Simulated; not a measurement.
# AlH5O2Si: one molecule under many settings, part 2 of 2

Gaussian basis; the settings change from run to run. Earlier steps stand in the parts before.

### 6 wB97X-V/def2-TZVP

Set apart from the defaults: atoms shaken by 0.15 Å, a grid of angular degree 23.

File in.yaml:

```yaml
crystal:
  periodic: [false, false, false]
  atoms:
    - {symbol: O, position_ang: [-0.979682, 2.126142, -0.333973]}
    - {symbol: Al, position_ang: [-0.175390, 1.086319, 0.860607]}
    - {symbol: Si, position_ang: [0.326104, -1.171172, 0.372174]}
    - {symbol: O, position_ang: [0.306249, -1.468308, -1.175083]}
    - {symbol: H, position_ang: [-1.400636, 1.698246, -1.489099]}
    - {symbol: H, position_ang: [-0.157427, 1.801892, 2.267822]}
    - {symbol: H, position_ang: [1.746476, -1.475528, 0.543256]}
    - {symbol: H, position_ang: [-0.751137, -2.139821, 0.796306]}
    - {symbol: H, position_ang: [0.857211, -1.099593, -1.865115]}
basis:
  gaussian: {orbitals: def2-TZVP, final_grid: {core_spheres: 8, valence_spheres: 7, degree: 23}}
hamiltonian: {xc: {name: wB97X-V}}
output: {forces: true}
```

Run with:

```bash
$ dft run in.yaml --threads 2 --pin off --events-out ev --progress --plain --max-ram 4352MiB
```

The program printed (excerpt; [...] marks lines left out):

```text
Functional definition: wB97X-V
  name "wB97X-V"
  cite "Mardirossian & Head-Gordon, Phys. Chem. Chem. Phys. 16, 9904 (2014) doi:10.1039/C3CP54374A"
  cite "Becke, J. Chem. Phys. 107, 8554 (1997) doi:10.1063/1.475007"
  cite "Vydrov & Van Voorhis, J. Chem. Phys. 133, 244103 (2010) doi:10.1063/1.3521275"
[...]
      + integral(e_c_pw_opposite_spin*poly(b97_u_opposite, cos0, cos1)) + vv10(b, c)
1033 factors; their error is unknown
274 factors; integrals over basis functions are off by at most 1.6e-5 eV
[...]
mean field -18648.56650695 eV, -685.3221786779 hartree, gradient 5.8e-5 eV, S^2 0.000000; 0 other end points of the search recorded, 0 dependent functions left out
[...]
reference -18648.56650443 eV, -685.3221785853 hartree; 24, 24 occupied and 142, 142 virtual orbitals, 1033 factors
Total energy: -18648.56650443 eV, -685.3221785853 hartree
Atom 0 at    -0.979682     2.126142    -0.333973 Å, force    -1.487328    -2.595931    -4.890590 eV/Å
Atom 1 at    -0.175390     1.086319     0.860607 Å, force    -1.404789     1.616146    -0.546228 eV/Å
Atom 2 at     0.326104    -1.171172     0.372174 Å, force     0.091080    -0.429294     1.396766 eV/Å
Atom 3 at     0.306249    -1.468308    -1.175083 Å, force    -0.800606    -0.437451    -4.046034 eV/Å
Atom 4 at    -1.400636     1.698246    -1.489099 Å, force     2.289729     1.880588     5.890999 eV/Å
Atom 5 at    -0.157427     1.801892     2.267822 Å, force     0.205053     0.084261     0.037378 eV/Å
Atom 6 at     1.746476    -1.475528     0.543256 Å, force     0.549035    -0.322896     1.346800 eV/Å
Atom 7 at    -0.751137    -2.139821     0.796306 Å, force     0.542947     0.186314     0.542778 eV/Å
Atom 8 at     0.857211    -1.099593    -1.865115 Å, force     0.014878     0.018263     0.268131 eV/Å
Dipole moment:     0.234035    -0.129138    -0.311152 e Å
```

It took 6 s on 2 threads of Arm Neoverse V1, shared host.

Largest force 6.594 eV/Å, dipole 1.97 D.

### 7 wPBEh/def2-TZVP

Options: relativity set to scalar.

File in.yaml:

```yaml
crystal:
  periodic: [false, false, false]
  atoms:
    - {symbol: O, position_ang: [-0.987553, 2.141968, -0.464557]}
    - {symbol: Al, position_ang: [-0.288009, 1.224152, 0.784859]}
    - {symbol: Si, position_ang: [0.361618, -1.110348, 0.295082]}
    - {symbol: O, position_ang: [0.223167, -1.474443, -1.324094]}
    - {symbol: H, position_ang: [-1.185240, 1.772150, -1.324010]}
    - {symbol: H, position_ang: [-0.113975, 1.979427, 2.166506]}
    - {symbol: H, position_ang: [1.745816, -1.412215, 0.779986]}
    - {symbol: H, position_ang: [-0.542561, -2.076083, 0.980226]}
    - {symbol: H, position_ang: [0.875237, -1.090908, -1.911297]}
basis:
  gaussian: {orbitals: def2-TZVP}
hamiltonian: {xc: {name: wPBEh}, pseudopotentials: {relativity: scalar}}
```

Same command.

The program printed (excerpt; [...] marks lines left out):

```text
Functional definition: wPBEh
  name "wPBEh"
  cite "Heyd, Scuseria & Ernzerhof, J. Chem. Phys. 118, 8207 (2003) doi:10.1063/1.1564060"
  cite "Krukau, Vydrov, Izmaylov & Scuseria, J. Chem. Phys. 125, 224106 (2006) doi:10.1063/1.2404663"
  cite "Heyd & Scuseria, J. Chem. Phys. 120, 7274 (2004) doi:10.1063/1.1668634"
  cite "Ernzerhof & Perdew, J. Chem. Phys. 109, 3313 (1998) doi:10.1063/1.476928"
  cite "Perdew, Burke & Ernzerhof, Phys. Rev. Lett. 77, 3865 (1996) doi:10.1103/PhysRevLett.77.3865"
  parent pbe
[...]
1069 factors; their error is unknown
88 factors; integrals over basis functions are off by at most 5.8e-7 eV
[...]
mean field -18673.20088898 eV, -686.2274755199 hartree, gradient 4.6e-5 eV, S^2 0.000000; 0 other end points of the search recorded, 0 dependent functions left out
reference -18673.20093609 eV, -686.2274772511 hartree; 24, 24 occupied and 142, 142 virtual orbitals, 1069 factors
Total energy: -18673.20093609 eV, -686.2274772511 hartree
Relativity: scalar
```

Wall time 2.9 s (2 threads of Arm Neoverse V1, shared host).

### 8 B97M-V/aug-cc-pVTZ

Set apart from the defaults: atoms shaken by 0.08 Å.

File in.yaml:

```yaml
crystal:
  periodic: [false, false, false]
  atoms:
    - {symbol: O, position_ang: [-0.952353, 2.165386, -0.546870]}
    - {symbol: Al, position_ang: [-0.319312, 1.163988, 0.740287]}
    - {symbol: Si, position_ang: [0.334325, -1.171036, 0.414179]}
    - {symbol: O, position_ang: [0.175440, -1.521625, -1.422412]}
    - {symbol: H, position_ang: [-1.140937, 1.756361, -1.317080]}
    - {symbol: H, position_ang: [-0.051329, 2.100731, 2.214946]}
    - {symbol: H, position_ang: [1.737105, -1.293518, 0.748237]}
    - {symbol: H, position_ang: [-0.454469, -2.080948, 1.017501]}
    - {symbol: H, position_ang: [0.742771, -1.147640, -1.930673]}
basis:
  gaussian: {orbitals: aug-cc-pVTZ}
hamiltonian: {xc: {name: B97M-V}}
```

Same command.

The program printed (excerpt; [...] marks lines left out):

```text
Functional definition: B97M-V
  name "B97M-V"
  cite "Mardirossian & Head-Gordon, J. Chem. Phys. 142, 074111 (2015) doi:10.1063/1.4907719"
  cite "Becke, J. Chem. Phys. 107, 8554 (1997) doi:10.1063/1.475007"
  cite "Vydrov & Van Voorhis, J. Chem. Phys. 133, 244103 (2010) doi:10.1063/1.3521275"
  # Of w^i u^j: cxij and so on, Table III.
[...]
  gx(w, u) = cx00 + cx01*u + cx02*u^2 + (cx10 + cx11*u)*w
  gss(w, u) = css00 + css02*u^2 + css10*w + (css32*w^3 + css42*w^4)*u^2
  gos(w, u) = cos00 + cos01*u + cos03*u^3 + cos10*w + cos32*w^3*u^2
[...]
      + integral(e_c_pw_mod_opposite_spin*gos(b97_w_opposite, b97_u_opposite)) + vv10(b, c)
1444 factors; their error is unknown
[...]
mean field -18648.46616844 eV, -685.3184913057 hartree, gradient 1.0e-5 eV, S^2 0.000000; 0 other end points of the search recorded, 0 dependent functions left out
reference -18648.46626490 eV, -685.3184948506 hartree; 24, 24 occupied and 283, 283 virtual orbitals, 1444 factors
Total energy: -18648.46626490 eV, -685.3184948506 hartree
```

It took 20 s on 2 threads of Arm Neoverse V1, shared host; peak memory 0.55 GiB.

### 9 r2SCAN50/6-31++G**

Options: unrestricted orbitals, coordinates scaled by 1.12.

File in.yaml:

```yaml
crystal:
  periodic: [false, false, false]
  atoms:
    - {symbol: O, position_ang: [-1.106059, 2.399004, -0.520303]}
    - {symbol: Al, position_ang: [-0.322570, 1.371051, 0.879042]}
    - {symbol: Si, position_ang: [0.405012, -1.243590, 0.330492]}
    - {symbol: O, position_ang: [0.249947, -1.651377, -1.482986]}
    - {symbol: H, position_ang: [-1.327469, 1.984808, -1.482891]}
    - {symbol: H, position_ang: [-0.127652, 2.216958, 2.426486]}
    - {symbol: H, position_ang: [1.955314, -1.581680, 0.873584]}
    - {symbol: H, position_ang: [-0.607669, -2.325213, 1.097853]}
    - {symbol: H, position_ang: [0.980266, -1.221817, -2.140653]}
basis:
  gaussian: {orbitals: "6-31++G**"}
magnetization: {spin_polarized: true, initial_magnetization: 0}
hamiltonian: {xc: {name: r2SCAN50}}
output: {forces: true}
```

Same command.

The program printed (excerpt; [...] marks lines left out):

```text
Functional definition: r2SCAN50
  name "r2SCAN50"
  cite "Bursch, Neugebauer, Ehlert & Grimme, J. Chem. Phys. 156, 134105 (2022) doi:10.1063/5.0086040"
  cite "Furness, Kaplan, Ning, Perdew & Sun, J. Phys. Chem. Lett. 11, 8208 (2020) doi:10.1021/acs.jpclett.0c02405"
  cite "Furness, Kaplan, Ning, Perdew & Sun, J. Phys. Chem. Lett. 11, 9248 (2020) doi:10.1021/acs.jpclett.0c03077"
  parent r2scan
[...]
991 factors; integrals over basis functions are off by at most 1.2e-3 eV
[...]
mean field -18643.79273673 eV, -685.1467458583 hartree, gradient 8.3e-5 eV, S^2 0.000000; 0 other end points of the search recorded, 0 dependent functions left out
[...]
reference -18643.79276309 eV, -685.1467468270 hartree; 24, 24 occupied and 90, 90 virtual orbitals, 991 factors
Total energy: -18643.79276309 eV, -685.1467468270 hartree
Atom 0 at    -1.106059     2.399004    -0.520303 Å, force     0.404132    -3.427194    -1.621732 eV/Å
Atom 1 at    -0.322570     1.371051     0.879042 Å, force    -0.804940     1.144268    -1.369784 eV/Å
Atom 2 at     0.405012    -1.243590     0.330492 Å, force     0.134074    -1.167436    -1.234054 eV/Å
Atom 3 at     0.249947    -1.651377    -1.482986 Å, force     3.232779     2.503028     0.648641 eV/Å
Atom 4 at    -1.327469     1.984808    -1.482891 Å, force     1.093424     1.596131     4.400313 eV/Å
Atom 5 at    -0.127652     2.216958     2.426486 Å, force    -0.225227    -1.012675    -1.825913 eV/Å
Atom 6 at     1.955314    -1.581680     0.873584 Å, force    -2.277426     0.508344    -0.885901 eV/Å
Atom 7 at    -0.607669    -2.325213     1.097853 Å, force     1.520039     1.623831    -1.273000 eV/Å
Atom 8 at     0.980266    -1.221817    -2.140653 Å, force    -3.076855    -1.768297     3.161430 eV/Å
Dipole moment:     0.309625    -0.016260     0.051818 e Å
```

Wall time 8.5 s (2 threads of Arm Neoverse V1, shared host).

Largest force 4.807 eV/Å, dipole 1.51 D, ⟨S²⟩ 0.000.

### 10 BHLYP/x2c-TZVPPall

Set apart from the defaults: density fitting with cc-pVTZ-jkfit, finite nuclei.

File in.yaml:

```yaml
crystal:
  periodic: [false, false, false]
  atoms:
    - {symbol: O, position_ang: [-0.987553, 2.141968, -0.464557]}
    - {symbol: Al, position_ang: [-0.288009, 1.224152, 0.784859]}
    - {symbol: Si, position_ang: [0.361618, -1.110348, 0.295082]}
    - {symbol: O, position_ang: [0.223167, -1.474443, -1.324094]}
    - {symbol: H, position_ang: [-1.185240, 1.772150, -1.324010]}
    - {symbol: H, position_ang: [-0.113975, 1.979427, 2.166506]}
    - {symbol: H, position_ang: [1.745816, -1.412215, 0.779986]}
    - {symbol: H, position_ang: [-0.542561, -2.076083, 0.980226]}
    - {symbol: H, position_ang: [0.875237, -1.090908, -1.911297]}
basis:
  gaussian: {orbitals: x2c-TZVPPall, fitting: {mean_field: cc-pVTZ-jkfit}, nuclear_model: gaussian}
hamiltonian: {xc: {name: BHLYP}}
```

Launched as before.

The program printed:

```text
Functional definition: BHLYP
  name "BHLYP"
  cite "Becke, J. Chem. Phys. 98, 1372 (1993) doi:10.1063/1.464304"
  cite "Becke, Phys. Rev. A 38, 3098 (1988) doi:10.1103/PhysRevA.38.3098"
  cite "Lee, Yang & Parr, Phys. Rev. B 37, 785 (1988) doi:10.1103/PhysRevB.37.785"
  parameter a = 0.5
  exchange = (1 - a)*b88_x + a*exact_x
  correlation = lyp_c
550 factors; integrals over basis functions are off by at most 9.9e-1 eV
mean field evaluation 1: about -18676.2576 eV, gradient 6.9e1 eV
mean field evaluation 2: about -18667.8311 eV, gradient 9.7e1 eV
mean field evaluation 4: about -18684.0709 eV, gradient 3.8e0 eV
mean field evaluation 8: about -18684.0924 eV, gradient 2.3e-2 eV
mean field -18684.09243851 eV, -686.6277325825 hartree, gradient 6.3e-5 eV, S^2 0.000000; 0 other end points of the search recorded, 0 dependent functions left out
reference -18684.09263186 eV, -686.6277396881 hartree; 24, 24 occupied and 192, 192 virtual orbitals, 550 factors
Total energy: -18684.09263186 eV, -686.6277396881 hartree
Relativity: scalar
```

It took 2.7 s on 2 threads of Arm Neoverse V1, shared host.

### 11 All runs side by side

```
             level  charge  multiplicity  geometry  functions  energy (eV)   time
     BLYP/def2-SVP       1             2    scaled         89   -18632.246  4.2 s
 HSE06/aug-pcseg-2       1             2    shaken        307   -18634.022   34 s
     PBE0-DH/6-31G       0             1   relaxed         54   -18634.209  2.8 s
    B97M-V/cc-pVTZ       0             1    shaken        198   -18649.431   12 s
 wB97X-V/def2-TZVP       0             1    shaken        166   -18648.567    6 s
   wPBEh/def2-TZVP       0             1   relaxed        166   -18673.201  2.9 s
B97M-V/aug-cc-pVTZ       0             1    shaken        307   -18648.466   20 s
r2SCAN50/6-31++G**       0             1    scaled        114   -18643.793  8.5 s
BHLYP/x2c-TZVPPall       0             1   relaxed        216   -18684.093  2.7 s
```

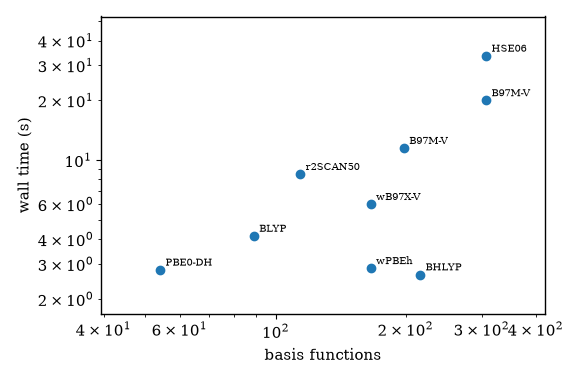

Wall time against the number of basis functions (shared host).

### 12 Results

This closing draws on all 2 parts.

```
                                         quantity                      value
                                             runs                          9
                                         quickest  BHLYP/x2c-TZVPPall, 2.7 s
                                          slowest    HSE06/aug-pcseg-2, 34 s
spread of total energies, same state and geometry                    49.9 eV
```

**Reading.** HSE06/aug-pcseg-2 took 13 times as long as BHLYP/x2c-TZVPPall. The jobs differ in tasks and options as well as level. Total energies at one charge and spin differ by 50 eV between levels, so only differences within one level mean anything. Some of these runs are scalar-relativistic and others not, which shifts the totals of all-electron atoms past neon by eV; core potentials, where a basis has them, take the core out of the total altogether. At the PBE0-D4/def2-TZVP geometry and in the same state, runs without warnings or point charges leave forces up to 2.54 eV/Å (PBE0-DH/6-31G), against 6.6 eV/Å where the atoms were moved.
